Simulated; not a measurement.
## TlF: geometry relaxation (part 1 of 3)

- system: TlF (8 atoms in the cell)
- method: DFT PBE, scalar-relativistic, plane waves, PAW, no spin polarisation

The structure derives from an entry of the Crystallography Open Database. Figures and captions count atoms from 1; the log counts them from 0 in places.

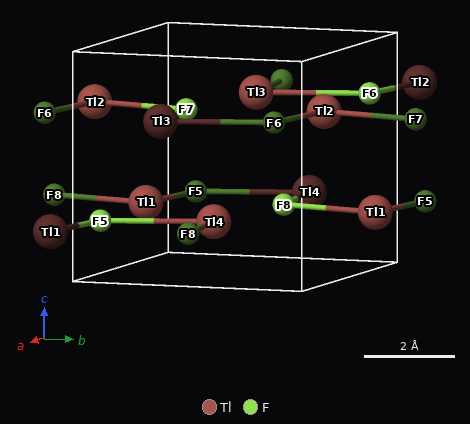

Figure 1. The input geometry (ball-and-stick view of the cell of the calculation, seen slightly off an axis; neighbours outside the cell are drawn fainter; atoms are numbered from 1 in the order of the input).

## Input file
```yaml
crystal:
  lattice:
    - [6.0955597931, 0.0, 0.0]
    - [0.0, 5.4885998136, 0.0]
    - [0.0, 0.0, 5.182999824]
  atoms:
    - { symbol: Tl, position: [0.255, 0.0096, 0.25] }
    - { symbol: Tl, position: [0.745, 0.9904, 0.75] }
    - { symbol: Tl, position: [0.255, 0.4904, 0.75] }
    - { symbol: Tl, position: [0.745, 0.5096, 0.25] }
    - { symbol: F, position: [0.8593, 0.0628, 0.25] }
    - { symbol: F, position: [0.1407, 0.9372, 0.75] }
    - { symbol: F, position: [0.8593, 0.4372, 0.75] }
    - { symbol: F, position: [0.1407, 0.5628, 0.25] }
basis:
  ecutwfc: 420
kpoints:
  mp_grid: { grid: [4, 4, 6] }
hamiltonian:
  xc: pbe
scf:
  occupations: { method: gaussian, width: 0.02 }
output:
  forces: true
  stress: true
  eigenvalues: true
relax:
  adjacent_minimum: "off"
  f_tol: 0.005
  max_steps: 80
  cell: { stress_tol: 0.05 }
```

Command:
```bash
dft run input.yaml --threads 4 --pin off --max-ram 10240MiB --backend cpu --events-out ev --progress --plain --runs-dir out
```

## The program's output
```
Engine: dft, aarch64-unknown-linux-gnu
Pseudopotentials: kind: paw
Pseudopotential: Tl, paw, valence charge 13, recommended cutoff 420 eV (normal), Tl.paw
Pseudopotential: F, paw, valence charge 7, recommended cutoff 420 eV (normal), F.paw
Functional definition: PBE
  parameter kappa = 0.804
  parameter beta = 0.06672455060314922
  exchange = pbe_x(kappa = kappa, mu = beta*pi^2/3)
  correlation = pbe_c(beta = beta)
Crystal: 8 atoms, lattice volume = 173.403 Å³
Basis set: ecut = 420 eV, 3395 PW (Γ), exchange–correlation on 90×80×72 points (8 copies of the dense FFT grid, shifted against one another)
Bands: 48, of which v1, the nominal top of the filled ones, is band 40 counted from 1 (39 counted from 0)
Symmetry: 8 space group operations
Space group: Pbcm (ITA 57), of the structure as read, at distance tolerance 5.6e-5 Å
k-points: 36 of 96
Non-local potential: Tl, projectors of the file, l = 0: 2, l = 1: 2, l = 2: 2, l = 3: 1
Non-local potential: F, projectors of the file, l = 0: 2, l = 1: 2, l = 2: 1
PAW form: soft (Blöchl's): semilocal exchange-correlation on the pseudo side does not see the compensation charge
PAW one-centre angular grid: Tl, 590 points (default); XC on 64 Gauss nodes
PAW one-centre angular grid: F, 110 points (default); XC on 64 Gauss nodes
Initial density: superposition of atomic densities (neutral atoms: chi_scale 0, normalization atom), corrected by the library's trained network
Initial wavefunctions: pseudopotential atomic-orbital guess
Functional: x = pbe(κ = 0.804, μ = 0.2195149727645171), c = pbe(β = 0.06672455060314922)
SCF iter   1: F=—  HF=-49012.686152 eV  |F-HF|=—  |Δ(HF+E_count)|=         —  Δρ=1.05e-3  dr2=1.65e-3  ethr=1.77e-3  ⟨swp⟩=6.2  Hψ=5993  notcnv=0
preconditioner: auto → Resta (q_TF=auto, 2.398 Å⁻¹)  ε∞=4.7  [insulator: Δε(μ)=3.042 eV  Ē_g=13.177 eV  σ=0.020 eV  W_gap=1.00  n_scr=38 (ndim 8)  ℏωp=25.2 eV  f_vac=0.017  D(μ)=0.00/eV (n_scr^D=0)  ε∞_Penn≈4.7]
SCF iter   2: F=—  HF=-49012.692453 eV  |F-HF|=—  |Δ(HF+E_count)|=   6.30e-3  Δρ=5.71e-4  dr2=5.11e-4  ethr=2.06e-6  ⟨swp⟩=2.7  Hψ=3801  notcnv=0  defer=65
SCF iter   3: F=—  HF=-49012.692927 eV  |F-HF|=—  |Δ(HF+E_count)|=   4.74e-4  Δρ=2.09e-4  dr2=6.39e-5  ethr=6.38e-7  ⟨swp⟩=2.0  Hψ=3058  notcnv=0  defer=65
SCF iter   4: F=—  HF=-49012.692989 eV  |F-HF|=—  |Δ(HF+E_count)|=   6.21e-5  Δρ=1.87e-4  dr2=4.26e-5  ethr=7.99e-8  ⟨swp⟩=2.0  Hψ=3055  notcnv=0  defer=65
SCF iter   5: F=—  HF=-49012.692985 eV  |F-HF|=—  |Δ(HF+E_count)|=   3.80e-6  Δρ=3.55e-5  dr2=1.77e-6  ethr=5.33e-8  ⟨swp⟩=2.0  Hψ=3055  notcnv=0  defer=65
SCF iter   6: F=—  HF=-49012.692987 eV  |F-HF|=—  |Δ(HF+E_count)|=   1.12e-6  Δρ=1.15e-5  dr2=2.11e-7  ethr=2.21e-9  ⟨swp⟩=2.0  Hψ=2191  notcnv=0  defer=65
SCF iter   7: F=-49012.692987 eV  HF=-49012.692987 eV  |F-HF|=1.14e-9  |Δ(HF+E_count)|=   2.92e-7  Δρ=2.30e-6  dr2=1.39e-8  ethr=1.25e-10  ⟨swp⟩=7.9  Hψ=6662  notcnv=0
SCF 1 converged in 7 iterations: F = -49012.692987 eV  dr2 = 1.39e-8
  greatest PAW one-centre occupation: 0.969 electrons in one spin orbital (limit 2), on the Tl atom at site 3 (counted from 0), in its partial waves of l = 2
relax step   1: F+E_penalty+E_count = -49012.69298687 eV  Δ(F+E_penalty+E_count) = +0.000e0 eV  max|allowed force component| = 1.655e-1 eV/Å  Δτ_max = 0.0000 Å  P = +2.246 GPa  Ω = 173.403 Å³  (7 SCF iters, dr2 threshold 1.00e-7 eV, accepted)
Crystal: 8 atoms, lattice volume = 196.231 Å³
Basis set: ecut = 420 eV, 3803 PW (Γ), exchange–correlation on 90×80×72 points (8 copies of the dense FFT grid, shifted against one another)
Initial density: handed on by an earlier stage of this run
Initial wavefunctions: those handed on with the density
iter 1 solved again at ethr=2.76e-3 eV; its pass at ethr=3.10e-3 eV (dr2=2.21e0 eV) is discarded
SCF iter   1: F=—  HF=-49013.281132 eV  |F-HF|=—  |Δ(HF+E_count)|=         —  Δρ=2.13e-2  dr2=2.23e0  ethr=2.76e-3  ⟨swp⟩=1.0  Hψ=8450  notcnv=0
preconditioner: auto → Resta (q_TF=auto, 2.349 Å⁻¹)  ε∞=4.3  [insulator: Δε(μ)=3.490 eV  Ē_g=13.086 eV  σ=0.020 eV  W_gap=1.00  n_scr=40 (ndim 8)  ℏωp=23.7 eV  f_vac=0.087  D(μ)=0.00/eV (n_scr^D=0)  ε∞_Penn≈4.3]
SCF iter   2: F=—  HF=-49012.787975 eV  |F-HF|=—  |Δ(HF+E_count)|=   4.93e-1  Δρ=1.07e-2  dr2=2.22e-1  ethr=2.76e-3  ⟨swp⟩=3.0  Hψ=3122  notcnv=0
SCF iter   3: F=—  HF=-49012.734782 eV  |F-HF|=—  |Δ(HF+E_count)|=   5.32e-2  Δρ=3.09e-3  dr2=5.90e-2  ethr=2.77e-4  ⟨swp⟩=2.4  Hψ=3596  notcnv=0  defer=111
SCF iter   4: F=—  HF=-49012.719750 eV  |F-HF|=—  |Δ(HF+E_count)|=   1.50e-2  Δρ=1.66e-3  dr2=7.27e-3  ethr=7.37e-5  ⟨swp⟩=2.2  Hψ=2210  notcnv=0  defer=111
SCF iter   5: F=—  HF=-49012.718661 eV  |F-HF|=—  |Δ(HF+E_count)|=   1.09e-3  Δρ=4.33e-4  dr2=3.34e-4  ethr=9.08e-6  ⟨swp⟩=3.0  Hψ=3234  notcnv=0  defer=111
SCF iter   6: F=—  HF=-49012.719436 eV  |F-HF|=—  |Δ(HF+E_count)|=   7.75e-4  Δρ=8.45e-5  dr2=2.22e-5  ethr=4.18e-7  ⟨swp⟩=2.7  Hψ=2890  notcnv=0  defer=111
SCF iter   7: F=—  HF=-49012.719457 eV  |F-HF|=—  |Δ(HF+E_count)|=   2.17e-5  Δρ=2.09e-5  dr2=9.01e-7  ethr=2.78e-8  ⟨swp⟩=2.2  Hψ=2887  notcnv=0  defer=111
SCF iter   8: F=-49012.719460 eV  HF=-49012.719460 eV  |F-HF|=1.74e-8  |Δ(HF+E_count)|=   2.46e-6  Δρ=6.04e-6  dr2=7.42e-8  ethr=1.00e-9  ⟨swp⟩=9.1  Hψ=7149  notcnv=0
SCF 2 converged in 8 iterations: F = -49012.719460 eV  dr2 = 7.42e-8
relax step   2: F+E_penalty+E_count = -49012.71945990 eV  Δ(F+E_penalty+E_count) = -2.647e-2 eV  max|allowed force component| = 7.237e-2 eV/Å  Δτ_max = 0.0896 Å  P = -0.984 GPa  Ω = 196.231 Å³  energy of the carried Pulay correction = -4.049e-2 eV  (8 SCF iters, dr2 threshold 8.00e-7 eV, accepted)
[... from here on the SCF iterations and repeated set-up lines of each step are left out, up to the last step ...]
SCF 3 converged in 7 iterations: F = -49012.746723 eV  dr2 = 1.05e-7
relax step   3: F+E_penalty+E_count = -49012.74672334 eV  Δ(F+E_penalty+E_count) = -2.726e-2 eV  max|allowed force component| = 1.064e-1 eV/Å  Δτ_max = 0.0423 Å  P = +0.141 GPa  Ω = 190.138 Å³  energy of the carried Pulay correction = -3.017e-2 eV  (7 SCF iters, dr2 threshold 8.00e-7 eV, accepted)
SCF 4 converged in 7 iterations: F = -49012.755009 eV  dr2 = 3.47e-8
relax step   4: F+E_penalty+E_count = -49012.75500924 eV  Δ(F+E_penalty+E_count) = -8.286e-3 eV  max|allowed force component| = 2.631e-2 eV/Å  Δτ_max = 0.0307 Å  P = +0.020 GPa  Ω = 188.571 Å³  energy of the carried Pulay correction = -2.747e-2 eV  (7 SCF iters, dr2 threshold 7.07e-7 eV, accepted)
SCF 5 converged in 7 iterations: F = -49012.756223 eV  dr2 = 4.99e-9
relax step   5: F+E_penalty+E_count = -49012.75622301 eV  Δ(F+E_penalty+E_count) = -1.214e-3 eV  max|allowed force component| = 6.227e-3 eV/Å  Δτ_max = 0.0205 Å  P = -0.003 GPa  Ω = 188.741 Å³  energy of the carried Pulay correction = -2.776e-2 eV  (7 SCF iters, dr2 threshold 1.05e-7 eV, accepted)
SCF 6 converged in 6 iterations: F = -49012.756340 eV  dr2 = 1.64e-8
relax step   6: F+E_penalty+E_count = -49012.75634008 eV  Δ(F+E_penalty+E_count) = -1.171e-4 eV  max|allowed force component| = 2.369e-3 eV/Å  Δτ_max = 0.0084 Å  P = -0.006 GPa  Ω = 188.851 Å³  energy of the carried Pulay correction = -2.795e-2 eV  (6 SCF iters, dr2 threshold 1.91e-8 eV, accepted)
SCF 7 converged in 7 iterations: F = -49012.804328 eV  dr2 = 4.39e-12
relax step   7: F+E_penalty+E_count = -49012.80432826 eV  Δ(F+E_penalty+E_count) = -4.799e-2 eV  max|allowed force component| = 1.250e-3 eV/Å  Δτ_max = 0.0000 Å  P = +0.437 GPa  Ω = 188.851 Å³  stress off target by 5.39e-1 GPa  SCF on the basis re-selected at this cell (its energy is not comparable with the rows above)  (7 SCF iters)
SCF 8 converged in 7 iterations: F = -49012.806383 eV  dr2 = 2.69e-8
relax step   8: F+E_penalty+E_count = -49012.80638285 eV  Δ(F+E_penalty+E_count) = -2.055e-3 eV  max|allowed force component| = 8.950e-3 eV/Å  Δτ_max = 0.0347 Å  P = +0.240 GPa  Ω = 193.784 Å³  energy of the carried Pulay correction = -9.355e-3 eV  (7 SCF iters, dr2 threshold 7.27e-7 eV, accepted)
SCF 9 converged in 7 iterations: F = -49012.799637 eV  dr2 = 3.56e-8
relax step   9: F+E_penalty+E_count = -49012.79963697 eV  Δ(F+E_penalty+E_count) = +6.746e-3 eV  max|allowed force component| = 5.809e-3 eV/Å  Δτ_max = 0.0281 Å  P = +0.057 GPa  Ω = 198.384 Å³  energy of the carried Pulay correction = -1.974e-2 eV  (7 SCF iters, dr2 threshold 2.14e-7 eV, accepted)
SCF 10 converged in 7 iterations: F = -49012.794936 eV  dr2 = 8.44e-9
relax step  10: F+E_penalty+E_count = -49012.79493586 eV  Δ(F+E_penalty+E_count) = +4.701e-3 eV  max|allowed force component| = 3.006e-2 eV/Å  Δτ_max = 0.0124 Å  P = -0.186 GPa  Ω = 200.064 Å³  energy of the carried Pulay correction = -2.419e-2 eV  (7 SCF iters, dr2 threshold 2.27e-8 eV, rejected (line search))
SCF 11 converged in 9 iterations: F = -49012.797984 eV  dr2 = 7.06e-12
relax step  11: F+E_penalty+E_count = -49012.79798400 eV  Δ(F+E_penalty+E_count) = +1.653e-3 eV  max|allowed force component| = 2.411e-2 eV/Å  Δτ_max = 0.0100 Å  P = +0.099 GPa  Ω = 199.146 Å³  energy of the carried Pulay correction = -2.171e-2 eV  (9 SCF iters, accepted)
SCF 12 converged in 7 iterations: F = -49012.796406 eV  dr2 = 1.02e-8
relax step  12: F+E_penalty+E_count = -49012.79640615 eV  Δ(F+E_penalty+E_count) = +1.578e-3 eV  max|allowed force component| = 1.890e-2 eV/Å  Δτ_max = 0.0201 Å  P = -0.074 GPa  Ω = 199.708 Å³  energy of the carried Pulay correction = -2.320e-2 eV  (7 SCF iters, dr2 threshold 3.63e-8 eV, rejected (line search))
SCF 13 converged in 9 iterations: F = -49012.797878 eV  dr2 = 1.42e-11
relax step  13: F+E_penalty+E_count = -49012.79787829 eV  Δ(F+E_penalty+E_count) = +1.057e-4 eV  max|allowed force component| = 5.645e-3 eV/Å  Δτ_max = 0.0064 Å  P = -0.023 GPa  Ω = 199.325 Å³  energy of the carried Pulay correction = -2.218e-2 eV  (9 SCF iters, accepted)
SCF 14 converged in 6 iterations: F = -49012.797847 eV  dr2 = 1.91e-9
relax step  14: F+E_penalty+E_count = -49012.79784718 eV  Δ(F+E_penalty+E_count) = +3.111e-5 eV  max|allowed force component| = 9.756e-4 eV/Å  Δτ_max = 0.0016 Å  P = -0.007 GPa  Ω = 199.345 Å³  energy of the carried Pulay correction = -2.223e-2 eV  (6 SCF iters, dr2 threshold 1.99e-9 eV, accepted)
SCF 15 converged in 6 iterations: F = -49012.824642 eV  dr2 = 7.01e-11
relax step  15: F+E_penalty+E_count = -49012.82464204 eV  Δ(F+E_penalty+E_count) = -2.679e-2 eV  max|allowed force component| = 1.394e-3 eV/Å  Δτ_max = 0.0000 Å  P = +0.081 GPa  Ω = 199.345 Å³  stress off target by 1.71e-1 GPa  SCF on the basis re-selected at this cell (its energy is not comparable with the rows above)  (6 SCF iters)
SCF 16 converged in 7 iterations: F = -49012.818742 eV  dr2 = 3.41e-8
relax step  16: F+E_penalty+E_count = -49012.81874160 eV  Δ(F+E_penalty+E_count) = +5.900e-3 eV  max|allowed force component| = 5.435e-3 eV/Å  Δτ_max = 0.0276 Å  P = -0.025 GPa  Ω = 204.211 Å³  energy of the carried Pulay correction = -8.633e-3 eV  (7 SCF iters, dr2 threshold 7.35e-8 eV, accepted)
SCF 17 converged in 7 iterations: F = -49012.819224 eV  dr2 = 1.67e-9
relax step  17: F+E_penalty+E_count = -49012.81922394 eV  Δ(F+E_penalty+E_count) = -4.823e-4 eV  max|allowed force component| = 1.587e-3 eV/Å  Δτ_max = 0.0070 Å  P = +0.000 GPa  Ω = 204.109 Å³  energy of the carried Pulay correction = -8.408e-3 eV  (7 SCF iters, dr2 threshold 1.02e-8 eV, accepted)
SCF 18 converged in 6 iterations: F = -49012.828628 eV  dr2 = 1.18e-11
relax step  18: F+E_penalty+E_count = -49012.82862829 eV  Δ(F+E_penalty+E_count) = -9.404e-3 eV  max|allowed force component| = 2.106e-3 eV/Å  Δτ_max = 0.0000 Å  P = +0.025 GPa  Ω = 204.109 Å³  stress off target by 6.80e-2 GPa  SCF on the basis re-selected at this cell (its energy is not comparable with the rows above)  (6 SCF iters)
SCF 19 converged in 7 iterations: F = -49012.827484 eV  dr2 = 1.24e-9
relax step  19: F+E_penalty+E_count = -49012.82748419 eV  Δ(F+E_penalty+E_count) = +1.144e-3 eV  max|allowed force component| = 1.122e-3 eV/Å  Δτ_max = 0.0153 Å  P = +0.034 GPa  Ω = 205.223 Å³  energy of the carried Pulay correction = -1.719e-3 eV  (7 SCF iters, dr2 threshold 1.16e-8 eV, accepted)
SCF 20 converged in 7 iterations: F = -49012.825824 eV  dr2 = 1.41e-9
relax step  20: F+E_penalty+E_count = -49012.82582357 eV  Δ(F+E_penalty+E_count) = +1.661e-3 eV  max|allowed force component| = 8.168e-3 eV/Å  Δτ_max = 0.0036 Å  P = -0.037 GPa  Ω = 206.217 Å³  energy of the carried Pulay correction = -3.444e-3 eV  (7 SCF iters, dr2 threshold 8.24e-9 eV, accepted)
SCF 21 converged in 6 iterations: F = -49012.825968 eV  dr2 = 6.85e-10
relax step  21: F+E_penalty+E_count = -49012.82596781 eV  Δ(F+E_penalty+E_count) = -1.442e-4 eV  max|allowed force component| = 4.168e-4 eV/Å  Δτ_max = 0.0015 Å  P = +0.001 GPa  Ω = 206.163 Å³  energy of the carried Pulay correction = -3.338e-3 eV  (6 SCF iters, dr2 threshold 4.17e-9 eV, accepted)
Basis set: ecut = 420 eV, 4011 PW (Γ), exchange–correlation on 90×90×72 points (8 copies of the dense FFT grid, shifted against one another)
iter 1 solved again at ethr=2.33e-7 eV; its pass at ethr=3.10e-3 eV (dr2=1.86e-4 eV) is discarded
SCF iter   1: F=—  HF=-49012.829395 eV  |F-HF|=—  |Δ(HF+E_count)|=         —  Δρ=9.00e-5  dr2=2.36e-6  ethr=2.33e-7  ⟨swp⟩=3.0  Hψ=9949  notcnv=0
preconditioner: auto → Resta (q_TF=auto, 2.330 Å⁻¹)  ε∞=4.3  [insulator: Δε(μ)=3.432 eV  Ē_g=12.827 eV  σ=0.020 eV  W_gap=1.00  n_scr=42 (ndim 8)  ℏωp=23.1 eV  f_vac=0.144  D(μ)=0.00/eV (n_scr^D=0)  ε∞_Penn≈4.3]
SCF iter   2: F=—  HF=-49012.829577 eV  |F-HF|=—  |Δ(HF+E_count)|=   1.82e-4  Δρ=4.14e-5  dr2=8.20e-7  ethr=2.96e-9  ⟨swp⟩=2.0  Hψ=3168  notcnv=0
SCF iter   3: F=—  HF=-49012.829584 eV  |F-HF|=—  |Δ(HF+E_count)|=   7.48e-6  Δρ=2.00e-5  dr2=1.00e-7  ethr=1.03e-9  ⟨swp⟩=2.0  Hψ=2221  notcnv=0
SCF iter   4: F=—  HF=-49012.829586 eV  |F-HF|=—  |Δ(HF+E_count)|=   1.90e-6  Δρ=9.12e-7  dr2=6.63e-10  ethr=1.25e-10  ⟨swp⟩=2.0  Hψ=3168  notcnv=0
SCF iter   5: F=—  HF=-49012.829586 eV  |F-HF|=—  |Δ(HF+E_count)|=  9.82e-10  Δρ=2.45e-7  dr2=8.02e-11  ethr=1.00e-12  ⟨swp⟩=4.0  Hψ=5720  notcnv=0
SCF iter   6: F=-49012.829586 eV  HF=-49012.829586 eV  |F-HF|=2.18e-11  |Δ(HF+E_count)|=  1.60e-10  Δρ=4.11e-8  dr2=4.10e-12  ethr=1.00e-12  ⟨swp⟩=3.9  Hψ=4927  notcnv=0
SCF 22 converged in 6 iterations: F = -49012.829586 eV  dr2 = 4.10e-12
relax step  22: F+E_penalty+E_count = -49012.82958617 eV  Δ(F+E_penalty+E_count) = -3.618e-3 eV  max|allowed force component| = 5.940e-4 eV/Å  Δτ_max = 0.0000 Å  P = +0.009 GPa  Ω = 206.163 Å³  stress off target by 3.08e-2 GPa  SCF on the basis re-selected at this cell (its energy is not comparable with the rows above)  (6 SCF iters)
```

Timing: the PBE cell relaxation behind this (8 atoms in its input) needed 2 min of wall time on 4 threads of Arm Neoverse V1, with a peak memory of 0.72 GiB. The host was shared, so the time is rough. The program was a development build.
